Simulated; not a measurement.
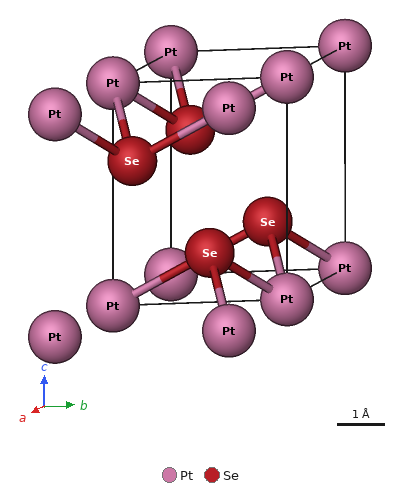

**Figure 1.** The input geometry (ball-and-stick view of the cell of the calculation, repeated 2 × 1 × 1, seen slightly off an axis).

# PtSe₂: geometry relaxation (part 1 of 2)

System: PtSe₂ (P-3m1, 3 atoms in the cell).
Method: DFT PBE+D3(BJ), scalar-relativistic, plane waves, PAW, no spin polarisation.

The structure derives from an entry of the Crystallography Open Database. It belongs to a series of runs on one base structure; here: relaxed at -1 GPa.

**Input**
```yaml
crystal:
  lattice:
    - [3.7719619704, 0.0, 0.0]
    - [-1.8859809852, 3.2666148885, 0.0]
    - [0.0, 0.0, 4.8206041294]
  atoms:
    - { symbol: Pt, position: [0.0, 0.0, 0.0] }
    - { symbol: Se, position: [0.3333333333, 0.6666666667, 0.2657851324] }
    - { symbol: Se, position: [0.6666666667, 0.3333333333, 0.7342148676] }
basis:
  ecutwfc: 420
kpoints:
  mp_grid: { grid: [12, 12, 10] }
hamiltonian:
  xc: pbe
  dispersion: d3bj
scf:
  occupations: { method: fermi_dirac, width: 0.15 }
output:
  forces: true
  stress: true
  eigenvalues: true
relax:
  adjacent_minimum: "off"
  f_tol: 0.001
  max_steps: 60
  cell: { stress_tol: 0.02, p_target: -1.0 }
```

Machine: 1 thread of Intel Xeon @ 2.50GHz (Skylake/Cascade Lake), 64 GiB of memory available, shared host.

Launched with:
```bash
dft run input.yaml --threads 1 --pin off --max-ram 3072MiB --backend cpu --events-out ev --progress --plain --runs-dir out
```

**The program's output**
```
band count auto-derived: 31 (N_el = 50.0; filled up to band 25; 30 by the electrons, moments and atoms)
Engine: dft, x86_64-unknown-linux-gnu
Pseudopotentials: kind: paw
Pseudopotential: Pt, paw, valence charge 18, recommended cutoff 420 eV (normal), Pt.paw
Pseudopotential: Se, paw, valence charge 16, recommended cutoff 420 eV (normal), Se.paw
Functional definition: PBE
  parameter kappa = 0.804
  parameter beta = 0.06672455060314922
  exchange = pbe_x(kappa = kappa, mu = beta*pi^2/3)
  correlation = pbe_c(beta = beta)
Crystal: 3 atoms, lattice volume = 59.397 Å³
Basis set: ecut = 420 eV, 1169 PW (Γ), exchange–correlation on 54×54×72 points (8 copies of the dense FFT grid, shifted against one another)
Bands: 31, of which v1, the nominal top of the filled ones, is band 25 counted from 1 (24 counted from 0)
Symmetry: 12 space group operations
Space group: P-3m1 (ITA 164), of the structure as read, at distance tolerance 3.9e-5 Å
k-points: 162 of 1440
Non-local potential: Pt, projectors of the file, l = 0: 3, l = 1: 2, l = 2: 2, l = 3: 1
Non-local potential: Se, projectors of the file, l = 0: 2, l = 1: 2, l = 2: 3, l = 3: 1
PAW form: soft (Blöchl's): semilocal exchange-correlation on the pseudo side does not see the compensation charge
PAW one-centre angular grid: Pt, 590 points (default); XC on 64 Gauss nodes
PAW one-centre angular grid: Se, 590 points (default); XC on 64 Gauss nodes
Initial density: superposition of atomic densities (neutral atoms: chi_scale 0, normalization atom), corrected by the library's trained network
Initial wavefunctions: pseudopotential atomic-orbital guess
Functional: x = pbe(κ = 0.804, μ = 0.2195149727645171), c = pbe(β = 0.06672455060314922)
SCF iter   1: F=—  HF=-23463.759249 eV  |F-HF|=—  |Δ(HF+E_count)|=         —  Δρ=2.30e-3  dr2=2.36e-3  ethr=1.77e-3  ⟨swp⟩=5.2  Hψ=19152  notcnv=0
preconditioner: auto → LDOS  [metal: Δε(μ)=0.052 eV  Ē_g=10.772 eV  σ=0.150 eV  W_gap=0.09  n_scr=22 (ndim 8)  ℏωp=22.6 eV  f_vac=0.022  D(μ)=0.74/eV (n_scr^D=2)  β→1.0]
SCF iter   2: F=—  HF=-23463.761324 eV  |F-HF|=—  |Δ(HF+E_count)|=   2.08e-3  Δρ=1.17e-3  dr2=1.10e-3  ethr=4.72e-6  ⟨swp⟩=2.0  Hψ=8932  notcnv=0
SCF iter   3: F=—  HF=-23463.761089 eV  |F-HF|=—  |Δ(HF+E_count)|=   2.35e-4  Δρ=2.37e-4  dr2=2.88e-5  ethr=2.19e-6  ⟨swp⟩=2.0  Hψ=6477  notcnv=0
SCF iter   4: F=—  HF=-23463.761077 eV  |F-HF|=—  |Δ(HF+E_count)|=   1.19e-5  Δρ=4.42e-5  dr2=1.40e-6  ethr=5.77e-8  ⟨swp⟩=2.0  Hψ=8927  notcnv=0
SCF iter   5: F=—  HF=-23463.761078 eV  |F-HF|=—  |Δ(HF+E_count)|=   5.25e-7  Δρ=1.34e-5  dr2=1.73e-7  ethr=2.80e-9  ⟨swp⟩=2.0  Hψ=6838  notcnv=0
SCF iter   6: F=-23463.761078 eV  HF=-23463.761078 eV  |F-HF|=3.08e-9  |Δ(HF+E_count)|=   5.54e-9  Δρ=2.79e-6  dr2=3.32e-9  ethr=2.00e-10  ⟨swp⟩=4.7  Hψ=18534  notcnv=0
SCF 1 converged in 6 iterations: F = -23463.761078 eV  dr2 = 3.32e-9
  greatest PAW one-centre occupation: 1.000 electrons in one spin orbital (limit 2), on the Pt atom at site 0 (counted from 0), in its partial waves of l = 0
relax step   1: F+E_penalty+E_count = -23463.76107784 eV  Δ(F+E_penalty+E_count) = +0.000e0 eV  max|allowed force component| = 1.561e-4 eV/Å  Δτ_max = 0.0000 Å  P = -0.002 GPa  Ω = 59.397 Å³  (6 SCF iters, dr2 threshold 1.00e-7 eV, accepted)
Crystal: 3 atoms, lattice volume = 61.139 Å³
Basis set: ecut = 420 eV, 1205 PW (Γ), exchange–correlation on 54×54×72 points (8 copies of the dense FFT grid, shifted against one another)
Initial density: handed on by an earlier stage of this run
Initial wavefunctions: those handed on with the density
iter 1 solved again at ethr=4.41e-6 eV; its pass at ethr=3.10e-3 eV (dr2=2.21e-3 eV) is discarded
SCF iter   1: F=—  HF=-23463.750683 eV  |F-HF|=—  |Δ(HF+E_count)|=         —  Δρ=2.40e-3  dr2=2.18e-3  ethr=4.41e-6  ⟨swp⟩=1.2  Hψ=26632  notcnv=0
preconditioner: auto → LDOS  [metal: Δε(μ)=0.047 eV  Ē_g=10.672 eV  σ=0.150 eV  W_gap=0.08  n_scr=22 (ndim 8)  ℏωp=22.3 eV  f_vac=0.029  D(μ)=0.74/eV (n_scr^D=2)  β→1.0]
SCF iter   2: F=—  HF=-23463.750857 eV  |F-HF|=—  |Δ(HF+E_count)|=   1.74e-4  Δρ=1.21e-3  dr2=1.87e-3  ethr=4.36e-6  ⟨swp⟩=2.0  Hψ=8585  notcnv=0
SCF iter   3: F=—  HF=-23463.750282 eV  |F-HF|=—  |Δ(HF+E_count)|=   5.75e-4  Δρ=2.07e-4  dr2=4.06e-5  ethr=3.75e-6  ⟨swp⟩=2.0  Hψ=6597  notcnv=0
SCF iter   4: F=—  HF=-23463.750274 eV  |F-HF|=—  |Δ(HF+E_count)|=   8.23e-6  Δρ=3.90e-5  dr2=4.65e-7  ethr=8.13e-8  ⟨swp⟩=2.0  Hψ=6795  notcnv=0
SCF iter   5: F=-23463.750274 eV  HF=-23463.750274 eV  |F-HF|=7.37e-8  |Δ(HF+E_count)|=   5.57e-7  Δρ=1.22e-5  dr2=1.06e-7  ethr=6.00e-10  ⟨swp⟩=5.1  Hψ=22113  notcnv=0
SCF 2 converged in 5 iterations: F = -23463.750274 eV  dr2 = 1.06e-7
relax step   2: F+E_penalty+E_count = -23463.75027420 eV  Δ(F+E_penalty+E_count) = +1.080e-2 eV  max|allowed force component| = 6.816e-2 eV/Å  Δτ_max = 0.0315 Å  P = -1.610 GPa  Ω = 61.139 Å³  energy of the carried Pulay correction = -3.460e-4 eV  (5 SCF iters, dr2 threshold 3.00e-7 eV, accepted)
Crystal: 3 atoms, lattice volume = 60.438 Å³
iter 1 solved again at ethr=1.07e-6 eV; its pass at ethr=3.10e-3 eV (dr2=5.34e-4 eV) is discarded
SCF iter   1: F=—  HF=-23463.757669 eV  |F-HF|=—  |Δ(HF+E_count)|=         —  Δρ=1.16e-3  dr2=5.45e-4  ethr=1.07e-6  ⟨swp⟩=2.0  Hψ=23112  notcnv=0
preconditioner: auto → LDOS  [metal: Δε(μ)=0.048 eV  Ē_g=10.708 eV  σ=0.150 eV  W_gap=0.08  n_scr=22 (ndim 8)  ℏωp=22.4 eV  f_vac=0.024  D(μ)=0.75/eV (n_scr^D=2)  β→1.0]
SCF iter   2: F=—  HF=-23463.757714 eV  |F-HF|=—  |Δ(HF+E_count)|=   4.43e-5  Δρ=6.24e-4  dr2=5.23e-4  ethr=1.07e-6  ⟨swp⟩=2.0  Hψ=8603  notcnv=0
SCF iter   3: F=—  HF=-23463.757551 eV  |F-HF|=—  |Δ(HF+E_count)|=   1.63e-4  Δρ=9.72e-5  dr2=7.66e-6  ethr=1.05e-6  ⟨swp⟩=2.0  Hψ=6529  notcnv=0
SCF iter   4: F=—  HF=-23463.757540 eV  |F-HF|=—  |Δ(HF+E_count)|=   1.09e-5  Δρ=1.81e-5  dr2=1.11e-7  ethr=6.00e-10  ⟨swp⟩=4.0  Hψ=24577  notcnv=0
SCF iter   5: F=-23463.757540 eV  HF=-23463.757540 eV  |F-HF|=2.15e-8  |Δ(HF+E_count)|=   8.82e-8  Δρ=6.37e-6  dr2=2.94e-8  ethr=2.22e-10  ⟨swp⟩=2.0  Hψ=18556  notcnv=0
SCF 3 converged in 5 iterations: F = -23463.757540 eV  dr2 = 2.94e-8
relax step   3: F+E_penalty+E_count = -23463.75754022 eV  Δ(F+E_penalty+E_count) = -7.266e-3 eV  max|allowed force component| = 1.273e-2 eV/Å  Δτ_max = 0.0148 Å  P = -1.010 GPa  Ω = 60.438 Å³  energy of the carried Pulay correction = -2.056e-4 eV  (5 SCF iters, dr2 threshold 3.00e-7 eV, accepted)
Crystal: 3 atoms, lattice volume = 60.484 Å³
iter 1 solved again at ethr=3.52e-8 eV; its pass at ethr=3.10e-3 eV (dr2=1.76e-5 eV) is discarded
SCF iter   1: F=—  HF=-23463.757387 eV  |F-HF|=—  |Δ(HF+E_count)|=         —  Δρ=2.21e-4  dr2=1.62e-5  ethr=3.52e-8  ⟨swp⟩=3.0  Hψ=24513  notcnv=0
preconditioner: auto → LDOS  [metal: Δε(μ)=0.048 eV  Ē_g=10.704 eV  σ=0.150 eV  W_gap=0.08  n_scr=22 (ndim 8)  ℏωp=22.4 eV  f_vac=0.025  D(μ)=0.75/eV (n_scr^D=2)  β→1.0]
SCF iter   2: F=—  HF=-23463.757378 eV  |F-HF|=—  |Δ(HF+E_count)|=   8.57e-6  Δρ=8.55e-5  dr2=1.14e-5  ethr=3.23e-8  ⟨swp⟩=2.1  Hψ=9008  notcnv=0
SCF iter   3: F=—  HF=-23463.757375 eV  |F-HF|=—  |Δ(HF+E_count)|=   3.46e-6  Δρ=2.22e-5  dr2=5.14e-7  ethr=2.29e-8  ⟨swp⟩=2.0  Hψ=6508  notcnv=0
SCF iter   4: F=-23463.757374 eV  HF=-23463.757374 eV  |F-HF|=3.56e-9  |Δ(HF+E_count)|=   1.22e-7  Δρ=4.53e-6  dr2=9.33e-9  ethr=1.28e-10  ⟨swp⟩=3.1  Hψ=20183  notcnv=0
SCF 4 converged in 4 iterations: F = -23463.757374 eV  dr2 = 9.33e-9
relax step   4: F+E_penalty+E_count = -23463.75737448 eV  Δ(F+E_penalty+E_count) = +1.657e-4 eV  max|allowed force component| = 7.058e-3 eV/Å  Δτ_max = 0.0007 Å  P = -1.052 GPa  Ω = 60.484 Å³  energy of the carried Pulay correction = -2.129e-4 eV  (4 SCF iters, dr2 threshold 6.41e-8 eV, accepted)
Crystal: 3 atoms, lattice volume = 60.486 Å³
iter 1 solved again at ethr=3.62e-8 eV; its pass at ethr=3.10e-3 eV (dr2=1.81e-5 eV) is discarded
SCF iter   1: F=—  HF=-23463.757383 eV  |F-HF|=—  |Δ(HF+E_count)|=         —  Δρ=1.55e-4  dr2=1.48e-5  ethr=3.62e-8  ⟨swp⟩=2.4  Hψ=22405  notcnv=0
preconditioner: auto → LDOS  [metal: Δε(μ)=0.051 eV  Ē_g=10.709 eV  σ=0.150 eV  W_gap=0.08  n_scr=22 (ndim 8)  ℏωp=22.4 eV  f_vac=0.026  D(μ)=0.75/eV (n_scr^D=2)  β→1.0]
SCF iter   2: F=—  HF=-23463.757378 eV  |F-HF|=—  |Δ(HF+E_count)|=   5.88e-6  Δρ=9.26e-5  dr2=1.05e-5  ethr=2.96e-8  ⟨swp⟩=2.1  Hψ=7654  notcnv=0
SCF iter   3: F=—  HF=-23463.757369 eV  |F-HF|=—  |Δ(HF+E_count)|=   8.89e-6  Δρ=1.25e-5  dr2=1.35e-7  ethr=2.10e-8  ⟨swp⟩=2.1  Hψ=6180  notcnv=0
SCF iter   4: F=-23463.757369 eV  HF=-23463.757369 eV  |F-HF|=2.02e-9  |Δ(HF+E_count)|=   1.57e-8  Δρ=2.88e-6  dr2=4.93e-9  ethr=2.70e-11  ⟨swp⟩=6.0  Hψ=22507  notcnv=0
SCF 5 converged in 4 iterations: F = -23463.757369 eV  dr2 = 4.93e-9
relax step   5: F+E_penalty+E_count = -23463.75736868 eV  Δ(F+E_penalty+E_count) = +5.793e-6 eV  max|allowed force component| = 8.444e-3 eV/Å  Δτ_max = 0.0015 Å  P = -0.940 GPa  Ω = 60.486 Å³  energy of the carried Pulay correction = -2.126e-4 eV  (4 SCF iters, dr2 threshold 1.35e-8 eV, accepted)
Crystal: 3 atoms, lattice volume = 60.503 Å³
iter 1 solved again at ethr=4.06e-9 eV; its pass at ethr=3.10e-3 eV (dr2=2.03e-6 eV) is discarded
SCF iter   1: F=—  HF=-23463.757275 eV  |F-HF|=—  |Δ(HF+E_count)|=         —  Δρ=5.18e-5  dr2=2.26e-6  ethr=4.06e-9  ⟨swp⟩=2.0  Hψ=22213  notcnv=0
preconditioner: auto → LDOS  [metal: Δε(μ)=0.050 eV  Ē_g=10.706 eV  σ=0.150 eV  W_gap=0.08  n_scr=22 (ndim 8)  ℏωp=22.4 eV  f_vac=0.026  D(μ)=0.75/eV (n_scr^D=2)  β→1.0]
SCF iter   2: F=—  HF=-23463.757264 eV  |F-HF|=—  |Δ(HF+E_count)|=   1.05e-5  Δρ=3.83e-5  dr2=2.09e-6  ethr=4.06e-9  ⟨swp⟩=2.8  Hψ=9418  notcnv=0
SCF iter   3: F=-23463.757264 eV  HF=-23463.757264 eV  |F-HF|=4.71e-9  |Δ(HF+E_count)|=   4.52e-7  Δρ=3.72e-6  dr2=9.41e-9  ethr=1.92e-11  ⟨swp⟩=4.0  Hψ=22486  notcnv=0
SCF 6 converged in 3 iterations: F = -23463.757264 eV  dr2 = 9.41e-9
relax step   6: F+E_penalty+E_count = -23463.75726394 eV  Δ(F+E_penalty+E_count) = +1.047e-4 eV  max|allowed force component| = 2.120e-5 eV/Å  Δτ_max = 0.0005 Å  P = -0.999 GPa  Ω = 60.503 Å³  energy of the carried Pulay correction = -2.161e-4 eV  (3 SCF iters, dr2 threshold 9.59e-9 eV, accepted)
Initial wavefunctions: pseudopotential atomic-orbital guess (no wavefunctions were taken with the density)
iter 1 solved again at ethr=9.79e-8 eV; its pass at ethr=3.10e-3 eV (dr2=4.90e-5 eV) is discarded
SCF iter   1: F=—  HF=-23463.756095 eV  |F-HF|=—  |Δ(HF+E_count)|=         —  Δρ=4.59e-4  dr2=2.83e-6  ethr=9.79e-8  ⟨swp⟩=3.0  Hψ=30812  notcnv=0
SCF iter   2: F=—  HF=-23463.757476 eV  |F-HF|=—  |Δ(HF+E_count)|=   1.38e-3  Δρ=1.10e-5  dr2=2.09e-7  ethr=5.66e-9  ⟨swp⟩=2.0  Hψ=6794  notcnv=0
SCF iter   3: F=—  HF=-23463.757476 eV  |F-HF|=—  |Δ(HF+E_count)|=   8.63e-9  Δρ=8.98e-6  dr2=1.34e-7  ethr=4.19e-10  ⟨swp⟩=2.0  Hψ=8589  notcnv=0
SCF iter   4: F=—  HF=-23463.757476 eV  |F-HF|=—  |Δ(HF+E_count)|=   2.95e-8  Δρ=2.74e-6  dr2=1.21e-8  ethr=2.68e-10  ⟨swp⟩=2.1  Hψ=6251  notcnv=0
SCF iter   5: F=—  HF=-23463.757476 eV  |F-HF|=—  |Δ(HF+E_count)|=   2.60e-9  Δρ=7.79e-7  dr2=9.58e-10  ethr=2.43e-11  ⟨swp⟩=2.4  Hψ=7264  notcnv=0
SCF iter   6: F=—  HF=-23463.757476 eV  |F-HF|=—  |Δ(HF+E_count)|=  2.62e-10  Δρ=1.56e-7  dr2=2.93e-11  ethr=1.92e-12  ⟨swp⟩=2.0  Hψ=6505  notcnv=0
SCF iter   7: F=-23463.757476 eV  HF=-23463.757476 eV  |F-HF|=3.64e-12  |Δ(HF+E_count)|=  1.09e-11  Δρ=1.40e-8  dr2=1.01e-13  ethr=1.00e-12  ⟨swp⟩=5.0  Hψ=20432  notcnv=0
SCF 7 converged in 7 iterations: F = -23463.757476 eV  dr2 = 1.01e-13
relax step   7: F+E_penalty+E_count = -23463.75747568 eV  Δ(F+E_penalty+E_count) = -2.117e-4 eV  max|allowed force component| = 8.793e-5 eV/Å  Δτ_max = 0.0000 Å  P = -1.001 GPa  Ω = 60.503 Å³  stress off target by 1.54e-3 GPa  SCF on the basis re-selected at this cell (its energy is not comparable with the rows above)  (7 SCF iters)
```

The PBE+D3(BJ) cell relaxation behind this (3 atoms in its input) needed 1.8 min on one thread of Intel Xeon Platinum 8259CL (Skylake/Cascade Lake). The machine was shared, so the time is rough. The program was a development build.
